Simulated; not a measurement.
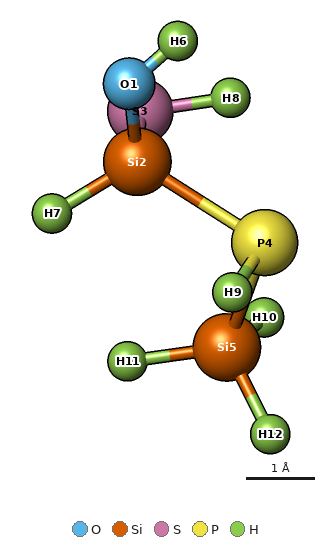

Figure 1. The starting structure (ball-and-stick view, seen at an oblique angle; atoms are numbered from 1 in the order of the input).

Molecular dynamics of Si₂PH₇SO

The run: molecular dynamics of Si₂PH₇SO. Method and program: RKS PBE-d4/def2-SVP.

The geometry comes from this level: PBE0-D4/def2-TZVP. Figures and captions count atoms from 1; the log counts them from 0 in places.

## Log
```
Functional definition: PBE
  name "PBE"
  cite "Perdew, Burke & Ernzerhof, Phys. Rev. Lett. 77, 3865 (1996) doi:10.1103/PhysRevLett.77.3865"
  parent pbe
  parameter kappa = 0.804
  parameter beta = 0.06672455060314922
  exchange = pbe_x(kappa = kappa, mu = beta*pi^2/3)
  correlation = pbe_c(beta = beta)
1353 factors; their error is unknown
mean field evaluation 1: about -38004.4231 eV, gradient 5.5e1 eV
mean field evaluation 2: about -37972.9972 eV, gradient 1.3e2 eV
mean field evaluation 4: about -38010.0520 eV, gradient 7.1e0 eV
mean field evaluation 8: about -38010.2097 eV, gradient 1.5e-1 eV
mean field evaluation 16: about -38010.1217 eV, gradient 2.2e-4 eV
mean field -38010.12166655 eV, -1396.8462070597 hartree, gradient 5.4e-5 eV, S^2 0.000000; 0 other end points of the search recorded, 0 dependent functions left out
the calculation of the forces begins
reference -38010.12170412 eV, -1396.8462084407 hartree; 37, 37 occupied and 84, 84 virtual orbitals, 1353 factors
md step     0: t =     0.00 fs  T =   275.0 K  F+E_penalty+E_count = -38010.51609427 eV  E_kin = 0.426558 eV  (27 SCF iters)
these checks for a lower state are left out or cut short: starts, cluster_reference, orbital_swaps, neighbouring_geometries, increment
1353 factors; their error is unknown
mean field -38010.10282904 eV, -1396.8455147940 hartree, gradient 2.4e-5 eV, S^2 0.000000; 0 other end points of the search recorded, 0 dependent functions left out
[... from here on the field's lines of each further geometry are left out, up to the last ...]
md step     1: t =     0.50 fs  T =   253.4 K  F+E_penalty+E_count = -38010.49736136 eV  E_kin = 0.393046 eV  (28 SCF iters, 3 dispersion substeps)
md step     2: t =     1.00 fs  T =   226.7 K  F+E_penalty+E_count = -38010.47675677 eV  E_kin = 0.351625 eV  (28 SCF iters, 3 dispersion substeps)
md step     3: t =     1.50 fs  T =   224.6 K  F+E_penalty+E_count = -38010.45752934 eV  E_kin = 0.348377 eV  (28 SCF iters, 3 dispersion substeps)
md step     4: t =     2.00 fs  T =   209.5 K  F+E_penalty+E_count = -38010.44150713 eV  E_kin = 0.324929 eV  (29 SCF iters, 3 dispersion substeps)
md step     5: t =     2.50 fs  T =   200.0 K  F+E_penalty+E_count = -38010.42944120 eV  E_kin = 0.310161 eV  (29 SCF iters, 3 dispersion substeps)
md step     6: t =     3.00 fs  T =   202.9 K  F+E_penalty+E_count = -38010.42115109 eV  E_kin = 0.314730 eV  (29 SCF iters, 3 dispersion substeps)
md step     7: t =     3.50 fs  T =   208.1 K  F+E_penalty+E_count = -38010.41477165 eV  E_kin = 0.322822 eV  (29 SCF iters, 3 dispersion substeps)
md step     8: t =     4.00 fs  T =   199.5 K  F+E_penalty+E_count = -38010.40997437 eV  E_kin = 0.309384 eV  (29 SCF iters, 3 dispersion substeps)
md step     9: t =     4.50 fs  T =   207.5 K  F+E_penalty+E_count = -38010.40503426 eV  E_kin = 0.321794 eV  (28 SCF iters, 3 dispersion substeps)
md step    10: t =     5.00 fs  T =   190.6 K  F+E_penalty+E_count = -38010.39710485 eV  E_kin = 0.295701 eV  (29 SCF iters, 3 dispersion substeps)
md step    11: t =     5.50 fs  T =   203.9 K  F+E_penalty+E_count = -38010.38413072 eV  E_kin = 0.316316 eV  (29 SCF iters, 3 dispersion substeps)
md step    12: t =     6.00 fs  T =   191.4 K  F+E_penalty+E_count = -38010.36437076 eV  E_kin = 0.296961 eV  (30 SCF iters, 3 dispersion substeps)
md step    13: t =     6.50 fs  T =   192.5 K  F+E_penalty+E_count = -38010.33856090 eV  E_kin = 0.298550 eV  (30 SCF iters, 3 dispersion substeps)
md step    14: t =     7.00 fs  T =   168.9 K  F+E_penalty+E_count = -38010.30944755 eV  E_kin = 0.261936 eV  (29 SCF iters, 3 dispersion substeps)
md step    15: t =     7.50 fs  T =   147.0 K  F+E_penalty+E_count = -38010.28178548 eV  E_kin = 0.228016 eV  (30 SCF iters, 3 dispersion substeps)
md step    16: t =     8.00 fs  T =   127.7 K  F+E_penalty+E_count = -38010.25782171 eV  E_kin = 0.198111 eV  (30 SCF iters, 3 dispersion substeps)
md step    17: t =     8.50 fs  T =   110.6 K  F+E_penalty+E_count = -38010.24100854 eV  E_kin = 0.171529 eV  (30 SCF iters, 3 dispersion substeps)
md step    18: t =     9.00 fs  T =   117.3 K  F+E_penalty+E_count = -38010.23429182 eV  E_kin = 0.181968 eV  (28 SCF iters, 3 dispersion substeps)
md step    19: t =     9.50 fs  T =   120.7 K  F+E_penalty+E_count = -38010.23677680 eV  E_kin = 0.187211 eV  (30 SCF iters, 3 dispersion substeps)
the calculation of the forces begins
reference -38009.85340430 eV, -1396.8363486041 hartree; 37, 37 occupied and 84, 84 virtual orbitals, 1353 factors
1353 factors; their error is unknown
mean field evaluation 192: about -38009.8534 eV, gradient 5.0e-3 eV
mean field -38009.85336585 eV, -1396.8363471909 hartree, gradient 7.8e-6 eV, S^2 0.000000; 1 other end points of the search recorded, 0 dependent functions left out
the calculation of the forces begins
reference -38009.85340430 eV, -1396.8363486041 hartree; 37, 37 occupied and 84, 84 virtual orbitals, 1353 factors
md step    20: t =    10.00 fs  T =   125.8 K  F+E_penalty+E_count = -38010.24615864 eV  E_kin = 0.195142 eV  (28 SCF iters, 3 dispersion substeps)
```

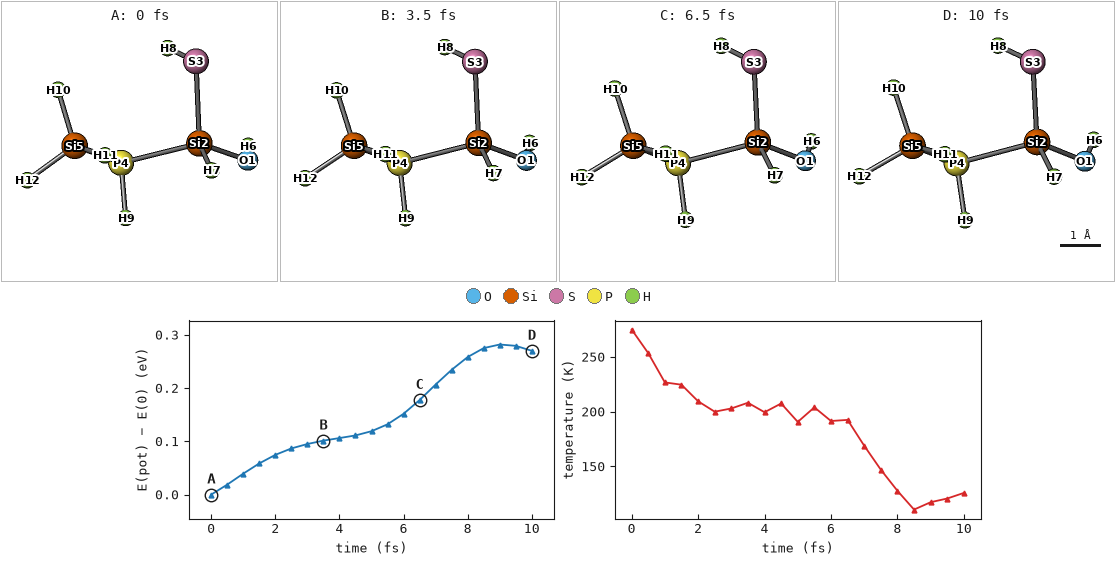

Figure 2. Frames of the molecular dynamics (ball-and-stick, seen at a tilt) above the curves, on which the letters mark them. The trajectory kept here has 21 frames over 10 fs. The temperature starts at 275 K, ranges from 111 to 275 K and averages 154 K over the second half. The potential energy ends 0.270 eV above its first value. After an unweighted best fit of the last frame on the first, the root-mean-square displacement is 0.13 Å, and H6 has moved furthest (0.23 Å).

```
Total energy: -38010.24619710 eV, -1396.8507834731 hartree
Atom 0 at    -0.694220     2.442167     1.204042 Å, force    -0.652215     1.174468     0.319827 eV/Å
Atom 1 at    -0.228678     0.896760     0.929825 Å, force     1.678081     0.222271    -0.836066 eV/Å
Atom 2 at    -1.357350    -0.636959     1.801523 Å, force    -1.064850    -1.042565     0.074635 eV/Å
Atom 3 at    -0.186971     0.449800    -1.321389 Å, force    -0.161892     0.901014     0.138766 eV/Å
Atom 4 at     0.896188    -1.473730    -1.074762 Å, force     0.179841    -1.272995    -0.514373 eV/Å
Atom 5 at    -1.637854     2.654679     1.162099 Å, force    -0.254286     0.108111    -0.113909 eV/Å
Atom 6 at     1.152572     1.064345     1.577161 Å, force    -0.398501    -0.690037    -0.220667 eV/Å
Atom 7 at    -2.226866    -0.891712     0.727980 Å, force     0.667114     0.303697     0.579108 eV/Å
Atom 8 at     0.947342     1.351537    -1.566342 Å, force    -0.304302    -0.467544     0.077736 eV/Å
Atom 9 at    -0.143481    -2.620394    -0.966746 Å, force     0.385541     0.627039     0.124979 eV/Å
Atom 10 at     1.808915    -1.512323     0.151133 Å, force    -0.064711    -0.086411    -0.437612 eV/Å
Atom 11 at     1.571863    -1.786695    -2.442605 Å, force    -0.009819     0.222953     0.807576 eV/Å
Dipole moment:    -0.249430     0.075154    -0.047828 e Å
```

## Trajectory as extended XYZ (Å, eV, eV/Å), 8 of the 21 frames kept, from step=0 to step=20
```
12
Properties=species:S:1:pos:R:3:forces:R:3 step=0 time_fs=0.0 energy=-38010.51609 temperature=275.0
O    -0.7419    2.4408    1.1755    0.3033   0.8688   0.4425
Si   -0.2020    0.9155    0.8999    0.2730  -0.5342  -0.1385
S    -1.3536   -0.6331    1.8257    0.1272  -0.3272   0.5402
P    -0.2068    0.4486   -1.2907   -0.4730  -0.0677  -0.3063
Si    0.9162   -1.4926   -1.0707   -0.0260   0.0239   0.0164
H    -1.6104    2.6784    0.8460   -0.6487   0.1762  -0.2538
H     1.1196    0.8664    1.5605    0.2835  -0.0220   0.1595
H    -2.2376   -0.7262    0.8169   -0.3344  -0.0311  -0.3792
H     0.9368    1.2417   -1.5801    0.3181   0.2299  -0.0916
H    -0.0817   -2.5795   -0.9208   -0.2141  -0.2425   0.0271
H     1.8439   -1.5102    0.0910    0.2176  -0.0202   0.2574
H     1.6947   -1.7050   -2.3192    0.1736  -0.0540  -0.2738
12
Properties=species:S:1:pos:R:3:forces:R:3 step=3 time_fs=1.5 energy=-38010.45753 temperature=224.6
O    -0.7309    2.4325    1.1788   -0.2376   1.3061   0.3570
Si   -0.2054    0.9126    0.9054    0.2097  -0.6581  -0.5346
S    -1.3542   -0.6304    1.8205    0.3751  -0.4007   1.0269
P    -0.2015    0.4485   -1.2948   -0.7106  -0.1082  -0.1586
Si    0.9131   -1.4898   -1.0697    0.1208   0.1938  -0.0852
H    -1.6214    2.6677    0.8901   -0.3371   0.1057  -0.1235
H     1.1045    0.9157    1.5529    0.5967  -0.1658   0.3066
H    -2.2224   -0.7538    0.8238   -0.6109  -0.0555  -0.7615
H     0.9226    1.2552   -1.5776    0.4926   0.3124  -0.1260
H    -0.0721   -2.5680   -0.9340   -0.4587  -0.4553   0.0876
H     1.8212   -1.5112    0.1036    0.2989  -0.0328   0.2587
H     1.6654   -1.7137   -2.3312    0.2611  -0.0417  -0.2473
12
Properties=species:S:1:pos:R:3:forces:R:3 step=6 time_fs=3.0 energy=-38010.42115 temperature=202.9
O    -0.7208    2.4263    1.1828   -0.9814   1.7280   0.2396
Si   -0.2093    0.9092    0.9108    0.4323  -0.7140  -0.7490
S    -1.3545   -0.6291    1.8158    0.2981  -0.5056   1.1432
P    -0.1975    0.4487   -1.2990   -0.7375  -0.0160  -0.0621
Si    0.9100   -1.4871   -1.0693    0.2146   0.1474  -0.0442
H    -1.6360    2.6614    0.9335    0.2136  -0.0311   0.0304
H     1.1036    0.9634    1.5551    0.5852  -0.2994   0.2857
H    -2.2176   -0.7824    0.8181   -0.5635  -0.0437  -0.7731
H     0.9173    1.2746   -1.5760    0.4635   0.2498  -0.1098
H    -0.0735   -2.5683   -0.9437   -0.4850  -0.4385   0.1188
H     1.8101   -1.5113    0.1207    0.2441  -0.0470   0.1002
H     1.6360   -1.7205   -2.3468    0.3161  -0.0299  -0.1796
12
Properties=species:S:1:pos:R:3:forces:R:3 step=9 time_fs=4.5 energy=-38010.40503 temperature=207.5
O    -0.7124    2.4233    1.1865   -1.3970   1.9734   0.2311
Si   -0.2144    0.9066    0.9152    0.9098  -0.6992  -0.7844
S    -1.3542   -0.6289    1.8112   -0.0530  -0.6529   0.9290
P    -0.1938    0.4491   -1.3034   -0.5875   0.2057  -0.0183
Si    0.9078   -1.4834   -1.0699    0.1506  -0.2431  -0.1148
H    -1.6450    2.6573    0.9806    0.4797  -0.0882   0.0622
H     1.1153    1.0039    1.5659    0.2793  -0.4297   0.1172
H    -2.2218   -0.8120    0.8013   -0.2465   0.0248  -0.4616
H     0.9222    1.2971   -1.5728    0.2687   0.0680  -0.0581
H    -0.0896   -2.5818   -0.9506   -0.2385  -0.1260   0.1137
H     1.8019   -1.5153    0.1379    0.1697  -0.0546  -0.0832
H     1.6109   -1.7349   -2.3733    0.2647   0.0217   0.0671
12
Properties=species:S:1:pos:R:3:forces:R:3 step=11 time_fs=5.5 energy=-38010.38413 temperature=203.9
O    -0.7077    2.4234    1.1888   -1.2688   1.9544   0.2970
Si   -0.2178    0.9051    0.9178    1.2577  -0.6308  -0.7559
S    -1.3538   -0.6298    1.8089   -0.4163  -0.7734   0.6053
P    -0.1916    0.4492   -1.3066   -0.4253   0.4060  -0.0090
Si    0.9062   -1.4812   -1.0703    0.1094  -0.5506  -0.2039
H    -1.6427    2.6545    1.0141    0.2839  -0.0264  -0.0003
H     1.1273    1.0248    1.5749    0.0157  -0.5112  -0.0222
H    -2.2309   -0.8303    0.7838    0.0970   0.1093  -0.0866
H     0.9304    1.3124   -1.5729    0.0737  -0.1030  -0.0082
H    -0.1038   -2.5943   -0.9533   -0.0288   0.1229   0.1050
H     1.7995   -1.5147    0.1476    0.1092  -0.0643  -0.2060
H     1.5986   -1.7453   -2.3933    0.1927   0.0671   0.2847
12
Properties=species:S:1:pos:R:3:forces:R:3 step=14 time_fs=7.0 energy=-38010.30945 temperature=168.9
O    -0.7021    2.4280    1.1928   -0.7326   1.6795   0.3814
Si   -0.2232    0.9026    0.9217    1.6134  -0.3792  -0.7235
S    -1.3536   -0.6324    1.8059   -0.8897  -0.9346   0.1630
P    -0.1893    0.4490   -1.3117   -0.1925   0.7035   0.0072
Si    0.9027   -1.4786   -1.0713    0.1011  -0.9562  -0.3693
H    -1.6338    2.6533    1.0655   -0.2876   0.1294  -0.1090
H     1.1404    1.0498    1.5864   -0.2716  -0.6166  -0.1777
H    -2.2423   -0.8543    0.7550    0.5376   0.2305   0.4149
H     0.9434    1.3342   -1.5749   -0.2117  -0.3560   0.0641
H    -0.1245   -2.6132   -0.9578    0.2432   0.4428   0.1003
H     1.7995   -1.5102    0.1581    0.0175  -0.0842  -0.3678
H     1.5842   -1.7607   -2.4237    0.0730   0.1411   0.6163
12
Properties=species:S:1:pos:R:3:forces:R:3 step=17 time_fs=8.5 energy=-38010.24101 temperature=110.6
O    -0.6988    2.4345    1.1982   -0.2965   1.3378   0.3827
Si   -0.2268    0.8997    0.9253    1.7404  -0.0589  -0.7425
S    -1.3548   -0.6345    1.8033   -1.1268  -1.0365  -0.0424
P    -0.1881    0.4496   -1.3169   -0.1255   0.8467   0.0654
Si    0.8991   -1.4764   -1.0727    0.1239  -1.2001  -0.4941
H    -1.6295    2.6526    1.1166   -0.6895   0.2258  -0.1470
H     1.1489    1.0642    1.5875   -0.4061  -0.6802  -0.2443
H    -2.2431   -0.8744    0.7336    0.7480   0.3047   0.6663
H     0.9473    1.3477   -1.5718   -0.3127  -0.4631   0.0840
H    -0.1386   -2.6238   -0.9610    0.3881   0.6194   0.1030
H     1.8032   -1.5096    0.1585   -0.0384  -0.0909  -0.4391
H     1.5762   -1.7743   -2.4420   -0.0047   0.1953   0.8081
12
Properties=species:S:1:pos:R:3:forces:R:3 step=20 time_fs=10.0 energy=-38010.24616 temperature=125.8
O    -0.6942    2.4422    1.2040   -0.6522   1.1745   0.3198
Si   -0.2287    0.8968    0.9298    1.6781   0.2223  -0.8361
S    -1.3574   -0.6370    1.8015   -1.0649  -1.0426   0.0746
P    -0.1870    0.4498   -1.3214   -0.1619   0.9010   0.1388
Si    0.8962   -1.4737   -1.0748    0.1798  -1.2730  -0.5144
H    -1.6379    2.6547    1.1621   -0.2543   0.1081  -0.1139
H     1.1526    1.0643    1.5772   -0.3985  -0.6900  -0.2207
H    -2.2269   -0.8917    0.7280    0.6671   0.3037   0.5791
H     0.9473    1.3515   -1.5663   -0.3043  -0.4675   0.0777
H    -0.1435   -2.6204   -0.9667    0.3855   0.6270   0.1250
H     1.8089   -1.5123    0.1511   -0.0647  -0.0864  -0.4376
H     1.5719   -1.7867   -2.4426   -0.0098   0.2230   0.8076
```

The run was set up as follows.

## The input
```yaml
crystal:
  periodic: [false, false, false]
  atoms:
    - {symbol: O, position_ang: [-0.741915, 2.440814, 1.175512]}
    - {symbol: Si, position_ang: [-0.202041, 0.915482, 0.899878]}
    - {symbol: S, position_ang: [-1.353642, -0.633132, 1.825686]}
    - {symbol: P, position_ang: [-0.206846, 0.448579, -1.290723]}
    - {symbol: Si, position_ang: [0.916190, -1.492576, -1.070701]}
    - {symbol: H, position_ang: [-1.610366, 2.678412, 0.845961]}
    - {symbol: H, position_ang: [1.119553, 0.866389, 1.560511]}
    - {symbol: H, position_ang: [-2.237643, -0.726173, 0.816905]}
    - {symbol: H, position_ang: [0.936796, 1.241727, -1.580052]}
    - {symbol: H, position_ang: [-0.081672, -2.579480, -0.920778]}
    - {symbol: H, position_ang: [1.843863, -1.510245, 0.090999]}
    - {symbol: H, position_ang: [1.694722, -1.704997, -2.319198]}
basis:
  gaussian: {orbitals: def2-SVP}
hamiltonian: {xc: {name: PBE}, dispersion: d4}
md: {timestep: 0.5 fs, n_steps: 20, ensemble: nvt_langevin, temperature: 300, initial_velocities: maxwell_boltzmann, friction: 0.01, seed: 329}
```

Run as:
```bash
dft run in.yaml --threads 4 --pin off --events-out ev --progress --plain --max-ram 10444MiB
```

## Key numbers

| quantity | value |
| --- | --- |
| outcome | finished |
| mean temperature over the second half | 154 K |
| trajectory | 20 steps, 10 fs |
| ensemble | nvt_langevin |
| temperature in the input | 300 K |
| time step | 0.5 fs |
| potential energy (last step) | −38010.2462 eV |
| mean-field energy (last step) | −38009.8534 eV |
| dispersion energy (last step) | −0.3928 eV |
| SCF solution under orbital rotations (last step) | stable |
| largest force (length of the vector) (last step) | 1.888 eV/Å |
| dipole moment (last step) | 1.27 D |
| hardware | 4 threads of Arm Neoverse V1, 23 GiB of memory available, shared host |
| wall time | 31 s (CPU time 1.9 min) |
| peak memory | 0.18 GiB |

## Notes

So short a trajectory is not equilibrated. The logged temperature at the start can lie below the typed one, since it is counted over all degrees of freedom. The mean temperature stays far from the 300 K of the thermostat over the second half: the run isn't equilibrated.
